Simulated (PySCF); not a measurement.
## Property calculation, with input and output: AlH₂ClF (charge −1)

System: AlH₂ClF, charge −1.
Method: wB97M-D4/6-31+G**, RKS, ddCOSMO solvent nitromethane (PySCF 2.14.0).

The geometry comes from this level: GFN2-xTB.

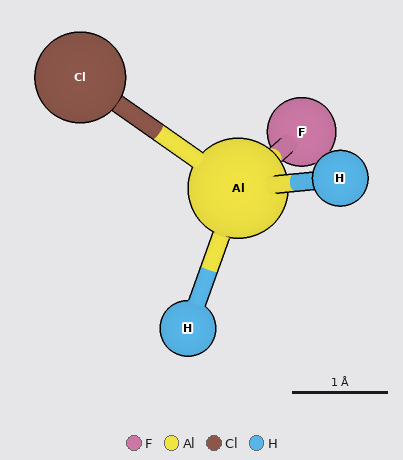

Figure 1. The structure (ball-and-stick view, seen at a tilt). Sticks mark near contacts.

## The input (run.py)
```python
import numpy
from pyscf import gto, scf, dft, lo, solvent

system = gto.M(
    atom='''
F     -2.254953     0.215731     2.321925
Al    -0.164293     0.117749    -0.098984
Cl     3.125380    -1.876385     0.966274
H     -1.384508    -1.364042    -2.398100
H      0.678374     2.906966    -0.791096
''',
    verbose=4,
    unit='bohr',
    max_memory=1860,
    basis='6-31+g**',
    charge=-1,
)

mf = dft.RKS(system, xc='wb97m-d4')
mf = mf.density_fit()
mf = mf.ddCOSMO()
mf.with_solvent.eps = 36.562  # nitromethane
mf.kernel()

etot = mf.e_tot
print(f'total energy: {etot:.8f} hartree')
mf.analyze()
quad = mf.quad_moment()
occ = mf.mo_coeff[:, mf.mo_occ > 0]
iaos = lo.vec_lowdin(lo.iao.iao(system, occ), mf.get_ovlp())
c = iaos.T @ mf.get_ovlp() @ occ
pop_iao, q_iao = scf.hf.mulliken_pop(lo.iao.reference_mol(system), (c * mf.mo_occ[mf.mo_occ > 0]) @ c.T, numpy.eye(c.shape[0]), verbose=0)
print('IAO charges', numpy.round(q_iao, 4))
```

Launched with:
```bash
OMP_NUM_THREADS=1 python run.py
```

## The program's output
```
PySCF version 2.14.0

[INPUT] num. atoms = 5
[INPUT] num. electrons = 42
[INPUT] charge = -1
[INPUT] spin (= nelec alpha-beta = 2S) = 0
[INPUT] symmetry False subgroup None
[INPUT] Mole.unit = bohr
[INPUT] Symbol           X                Y                Z      unit          X                Y                Z       unit  Magmom
[INPUT]  1 F     -1.193269739296   0.114159928889   1.228709795465 AA   -2.254953000000   0.215731000000   2.321925000000 Bohr   0.0
[INPUT]  2 Al    -0.086940111514   0.062310087409  -0.052380077046 AA   -0.164293000000   0.117749000000  -0.098984000000 Bohr   0.0
[INPUT]  3 Cl     1.653879871465  -0.992940180912   0.511330180305 AA    3.125380000000  -1.876385000000   0.966274000000 Bohr   0.0
[INPUT]  4 H     -0.732650081936  -0.721819941138  -1.269019869507 AA   -1.384508000000  -1.364042000000  -2.398100000000 Bohr   0.0
[INPUT]  5 H      0.358980061281   1.538300160119  -0.418629974850 AA    0.678374000000   2.906966000000  -0.791096000000 Bohr   0.0

nuclear repulsion = 136.186838043961
number of shells = 34
number of NR pGTOs = 155
number of NR cGTOs = 72
basis = 6-31+g**
ecp = {}

******** <class 'pyscf.solvent._attach_solvent.ddCOSMODFRKS'> ********
method = ddCOSMODFRKS
initial guess = minao
damping factor = 0
level_shift factor = 0
DIIS = <class 'pyscf.scf.diis.CDIIS'>
diis_start_cycle = 1
diis_space = 8
diis_damp = 0
SCF conv_tol = 1e-09
SCF conv_tol_grad = None
SCF max_cycles = 50
direct_scf = False
XC library pyscf.dft.libxc version 7.0.0
    S. Lehtola, C. Steigemann, M. J.T. Oliveira, and M. A.L. Marques.,  SoftwareX 7, 1–5 (2018)
XC functionals = wb97m-d4
radial grids:
    Treutler-Ahlrichs [JCP 102, 346 (1995); DOI:10.1063/1.469408] (M4) radial grids

becke partition: Becke, JCP 88, 2547 (1988); DOI:10.1063/1.454033
pruning grids: <function nwchem_prune>
grids dens level: 3
symmetrized grids: False
atomic radii adjust function: <function treutler_atomic_radii_adjust>
small_rho_cutoff = 0
******** <class 'pyscf.solvent.ddcosmo.ddCOSMO'> ********
lebedev_order = 17 (110 grids per sphere)
lmax = 6
eta = 0.1
eps = 36.562
frozen = False
equilibrium_solvation = False
radial grids:
    Treutler-Ahlrichs [JCP 102, 346 (1995); DOI:10.1063/1.469408] (M4) radial grids

becke partition: Becke, JCP 88, 2547 (1988); DOI:10.1063/1.454033
pruning grids: <function nwchem_prune>
grids dens level: 3
symmetrized grids: False
atomic radii adjust function: <function treutler_atomic_radii_adjust>
Set gradient conv threshold to 3.16228e-05
Initial guess from minao.
tot grids = 71944
******** <class 'pyscf.df.df.DF'> ********
auxbasis = None
Default auxbasis heavy-aug-cc-pvdz-jkfit is used for F 6-31+g**
Default auxbasis heavy-aug-cc-pvdz-jkfit is used for H 6-31+g**
Default auxbasis heavy-aug-cc-pvdz-jkfit is used for Cl 6-31+g**
Default auxbasis heavy-aug-cc-pvdz-jkfit is used for Al 6-31+g**
Create RSH-DF object <pyscf.df.df.DF object> for omega=0.3
******** <class 'pyscf.df.df.DF'> ********
auxbasis = auxmol.basis = {'F': 'heavy-aug-cc-pvdz-jkfit', 'H': 'heavy-aug-cc-pvdz-jkfit', 'Cl': 'heavy-aug-cc-pvdz-jkfit', 'Al': 'heavy-aug-cc-pvdz-jkfit'}
Default auxbasis heavy-aug-cc-pvdz-jkfit is used for F 6-31+g**
Default auxbasis heavy-aug-cc-pvdz-jkfit is used for H 6-31+g**
Default auxbasis heavy-aug-cc-pvdz-jkfit is used for Cl 6-31+g**
Default auxbasis heavy-aug-cc-pvdz-jkfit is used for Al 6-31+g**
tot grids = 71938
ddCOSMO E_diel = -0.000239839992592732
Solvent Energy = -0.000239839992592732
Calc dispersion correction with DFTD4.
Parameters: xc=wb97m, atm=True
init E= -803.703814820932
  HOMO = -0.310315307033526  LUMO = 0.0190499696173947  gap/eV = 8.96249
ddCOSMO E_diel = -0.0836617044109282
Solvent Energy = -0.0836617044109282
cycle= 1 E= -803.973399364311  delta_E= -0.27  |g|= 0.582  |ddm|= 1.78
  HOMO = -0.306274626434285  LUMO = 0.0528531599357978  gap/eV = 9.77236
ddCOSMO E_diel = -0.0806435342004461
Solvent Energy = -0.0806435342004461
cycle= 2 E= -803.973509120638  delta_E= -0.00011  |g|= 0.681  |ddm|= 0.801
  HOMO = -0.332125165480472  LUMO = 0.0502143913904987  gap/eV = 10.40399
ddCOSMO E_diel = -0.081362193008578
Solvent Energy = -0.081362193008578
cycle= 3 E= -804.04393755402  delta_E= -0.0704  |g|= 0.0408  |ddm|= 0.333
  HOMO = -0.338114359984615  LUMO = 0.049709288349185  gap/eV = 10.55322
ddCOSMO E_diel = -0.0812190950917122
Solvent Energy = -0.0812190950917122
cycle= 4 E= -804.044489713855  delta_E= -0.000552  |g|= 0.0152  |ddm|= 0.0823
  HOMO = -0.339241907928552  LUMO = 0.0497334646144747  gap/eV = 10.58456
ddCOSMO E_diel = -0.081151703963554
Solvent Energy = -0.081151703963554
cycle= 5 E= -804.044578111052  delta_E= -8.84e-05  |g|= 0.00153  |ddm|= 0.0295
  HOMO = -0.33897911457663  LUMO = 0.0497486772219831  gap/eV = 10.57782
ddCOSMO E_diel = -0.0811388999467225
Solvent Energy = -0.0811388999467225
cycle= 6 E= -804.044580272995  delta_E= -2.16e-06  |g|= 0.000424  |ddm|= 0.00707
  HOMO = -0.338983126904961  LUMO = 0.0497515158502346  gap/eV = 10.57801
ddCOSMO E_diel = -0.0811354685186372
Solvent Energy = -0.0811354685186372
cycle= 7 E= -804.044580379015  delta_E= -1.06e-07  |g|= 8.47e-05  |ddm|= 0.00199
  HOMO = -0.3389933078707  LUMO = 0.0497500648109548  gap/eV = 10.57825
ddCOSMO E_diel = -0.0811354760753538
Solvent Energy = -0.0811354760753538
cycle= 8 E= -804.044580383657  delta_E= -4.64e-09  |g|= 2.3e-05  |ddm|= 0.000403
  HOMO = -0.338990309177665  LUMO = 0.0497497955703392  gap/eV = 10.57816
ddCOSMO E_diel = -0.0811353484056375
Solvent Energy = -0.0811353484056375
cycle= 9 E= -804.044580384024  delta_E= -3.67e-10  |g|= 3.19e-06  |ddm|= 0.000112
  HOMO = -0.338990965044857  LUMO = 0.0497497405054177  gap/eV = 10.57817
ddCOSMO E_diel = -0.0811353541497819
Solvent Energy = -0.0811353541497819
Extra cycle  E= -804.044580384031  delta_E= -6.71e-12  |g|= 1.33e-06  |ddm|= 9.67e-06
converged SCF energy = -804.044580384031
total energy: -804.04458038 hartree
**** SCF Summaries ****
Total Energy =                        -804.044580384030724
Nuclear Repulsion Energy =             136.186838043960734
One-electron Energy =                -1394.134197838379578
Two-electron Energy =                  453.987339241824202
Two-electron Coulomb Energy =          512.554832187549891
DFT Exchange-Correlation Energy =      -58.567492945725697
HOMO-LUMO gap [eV] =                    10.578173400415675
Empirical Dispersion Energy =           -0.003424477286316
**** MO energy ****
MO #1   energy= -101.815666893043  occ= 2
MO #2   energy= -56.2680194567406  occ= 2
MO #3   energy= -24.8510407249744  occ= 2
MO #4   energy= -9.59655192416397  occ= 2
MO #5   energy= -7.29764454329929  occ= 2
MO #6   energy= -7.29498259253749  occ= 2
MO #7   energy= -7.29471046081936  occ= 2
MO #8   energy= -4.25169014656582  occ= 2
MO #9   energy= -2.76630566417716  occ= 2
MO #10  energy= -2.76469459640026  occ= 2
MO #11  energy= -2.76271297179837  occ= 2
MO #12  energy= -1.24091897202253  occ= 2
MO #13  energy= -0.898126973460954 occ= 2
MO #14  energy= -0.549324573953167 occ= 2
MO #15  energy= -0.489234016709888 occ= 2
MO #16  energy= -0.487859260564214 occ= 2
MO #17  energy= -0.472135748392861 occ= 2
MO #18  energy= -0.409679690559293 occ= 2
MO #19  energy= -0.404392884590212 occ= 2
MO #20  energy= -0.385976832517733 occ= 2
MO #21  energy= -0.338990965044857 occ= 2
MO #22  energy= 0.0497497405054177 occ= 0
MO #23  energy= 0.0537820228435621 occ= 0
MO #24  energy= 0.0633574850857865 occ= 0
MO #25  energy= 0.0706466842054736 occ= 0
MO #26  energy= 0.11486569513154   occ= 0
MO #27  energy= 0.130055653026185  occ= 0
MO #28  energy= 0.14102023155601   occ= 0
MO #29  energy= 0.161920056717324  occ= 0
MO #30  energy= 0.178742175551899  occ= 0
MO #31  energy= 0.194391561979523  occ= 0
MO #32  energy= 0.23221333171518   occ= 0
MO #33  energy= 0.250377760072275  occ= 0
MO #34  energy= 0.32778380845267   occ= 0
MO #35  energy= 0.332168569412319  occ= 0
MO #36  energy= 0.3429047089295    occ= 0
MO #37  energy= 0.365916001266631  occ= 0
MO #38  energy= 0.383814780691181  occ= 0
MO #39  energy= 0.409285836080028  occ= 0
MO #40  energy= 0.435595296029879  occ= 0
MO #41  energy= 0.562053247071987  occ= 0
MO #42  energy= 0.615011511697297  occ= 0
MO #43  energy= 0.618801062644355  occ= 0
MO #44  energy= 0.633150973407607  occ= 0
MO #45  energy= 0.73001067199896   occ= 0
MO #46  energy= 0.753386038130201  occ= 0
MO #47  energy= 0.753449277682589  occ= 0
MO #48  energy= 0.800244571467225  occ= 0
MO #49  energy= 0.827426302926303  occ= 0
MO #50  energy= 0.946577234952281  occ= 0
MO #51  energy= 1.00804315632867   occ= 0
MO #52  energy= 1.0178747127669    occ= 0
MO #53  energy= 1.08504542204705   occ= 0
MO #54  energy= 1.08842406234661   occ= 0
MO #55  energy= 1.22702339303142   occ= 0
MO #56  energy= 1.23776018067754   occ= 0
MO #57  energy= 1.43007384720123   occ= 0
MO #58  energy= 1.67575887541533   occ= 0
MO #59  energy= 1.70382362680185   occ= 0
MO #60  energy= 1.76353116810713   occ= 0
MO #61  energy= 1.99635311404189   occ= 0
MO #62  energy= 2.00158270031792   occ= 0
MO #63  energy= 2.04910273766434   occ= 0
MO #64  energy= 2.11843894192808   occ= 0
MO #65  energy= 2.20115050483417   occ= 0
MO #66  energy= 2.25757386814378   occ= 0
MO #67  energy= 2.27395283617008   occ= 0
MO #68  energy= 2.32225267332284   occ= 0
MO #69  energy= 2.35455023401943   occ= 0
MO #70  energy= 2.59004634832227   occ= 0
MO #71  energy= 2.78047655020887   occ= 0
MO #72  energy= 2.83507826445391   occ= 0
 ** Mulliken pop on meta-lowdin orthogonal AOs  **
 ** Mulliken pop  **
pop of  0 F 1s            1.99999
pop of  0 F 2s            1.84440
pop of  0 F 3s            0.00254
pop of  0 F 4s            0.00241
pop of  0 F 2px           1.90847
pop of  0 F 2py           1.93906
pop of  0 F 2pz           1.90628
pop of  0 F 3px           0.00442
pop of  0 F 3py           0.00769
pop of  0 F 3pz           0.00405
pop of  0 F 4px           0.00189
pop of  0 F 4py           0.00086
pop of  0 F 4pz           0.00203
pop of  0 F 3dxy          0.00046
pop of  0 F 3dyz          0.00058
pop of  0 F 3dz^2         0.00120
pop of  0 F 3dxz          0.00256
pop of  0 F 3dx2-y2       0.00077
pop of  1 Al 1s           1.99999
pop of  1 Al 2s           1.99970
pop of  1 Al 3s           0.83062
pop of  1 Al 4s           0.00853
pop of  1 Al 5s           0.00279
pop of  1 Al 2px          1.99987
pop of  1 Al 2py          1.99989
pop of  1 Al 2pz          1.99989
pop of  1 Al 3px          0.40187
pop of  1 Al 3py          0.65781
pop of  1 Al 3pz          0.44991
pop of  1 Al 4px          0.00877
pop of  1 Al 4py          0.00488
pop of  1 Al 4pz          0.00597
pop of  1 Al 5px          0.00232
pop of  1 Al 5py          0.00118
pop of  1 Al 5pz          0.00145
pop of  1 Al 3dxy         0.00891
pop of  1 Al 3dyz         0.00806
pop of  1 Al 3dz^2        0.00825
pop of  1 Al 3dxz         0.00715
pop of  1 Al 3dx2-y2      0.00776
pop of  2 Cl 1s           2.00000
pop of  2 Cl 2s           1.99991
pop of  2 Cl 3s           1.82652
pop of  2 Cl 4s           0.00218
pop of  2 Cl 5s           0.00139
pop of  2 Cl 2px          1.99995
pop of  2 Cl 2py          1.99996
pop of  2 Cl 2pz          1.99996
pop of  2 Cl 3px          1.80771
pop of  2 Cl 3py          1.89765
pop of  2 Cl 3pz          1.92063
pop of  2 Cl 4px          0.00165
pop of  2 Cl 4py          0.00389
pop of  2 Cl 4pz          0.00264
pop of  2 Cl 5px          0.00050
pop of  2 Cl 5py          0.00031
pop of  2 Cl 5pz          0.00026
pop of  2 Cl 3dxy         0.00259
pop of  2 Cl 3dyz         0.00045
pop of  2 Cl 3dz^2        0.00092
pop of  2 Cl 3dxz         0.00111
pop of  2 Cl 3dx2-y2      0.00130
pop of  3 H 1s            1.23842
pop of  3 H 2s            0.00168
pop of  3 H 2px           0.00029
pop of  3 H 2py           0.00042
pop of  3 H 2pz           0.00089
pop of  4 H 1s            1.23828
pop of  4 H 2s            0.00168
pop of  4 H 2px           0.00016
pop of  4 H 2py           0.00135
pop of  4 H 2pz           0.00009
 ** Mulliken atomic charges  **
charge of    0F =     -0.62966
charge of    1Al =      0.58441
charge of    2Cl =     -0.47149
charge of    3H =     -0.24170
charge of    4H =     -0.24156

WARN: System has nonzero charge -1; the dipole moment is origin-dependent.
Location of origin: [0. 0. 0.]

Dipole moment(X, Y, Z, Debye): -0.71866,  0.88097, -1.40120
Traceless quadrupole moment (Debye*A):

IAO charges [-0.6448  0.7549 -0.4977 -0.3062 -0.3061]
```

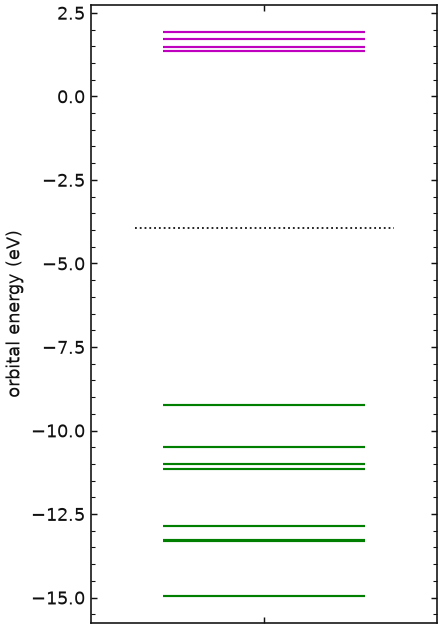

Figure 2. Orbital energies near the frontier; the dotted line parts filled from empty levels, and levels within 0.02 eV of each other stand side by side. Highest filled −9.22 eV, lowest empty 1.35 eV, 10.57 eV apart.

## Key numbers

| quantity | value |
| --- | --- |
| outcome | converged |
| total energy | −804.044580 hartree |
| dispersion energy | −0.003424 hartree |
| solvation energy | −0.081135 hartree |
| basis functions | 72 |
| HOMO | −9.22 eV |
| LUMO | 1.35 eV |
| hardware | 1 thread of Arm Neoverse V1, 24 GiB of memory available, shared host |
| wall time | 12 s |
| peak memory | 0.39 GiB |
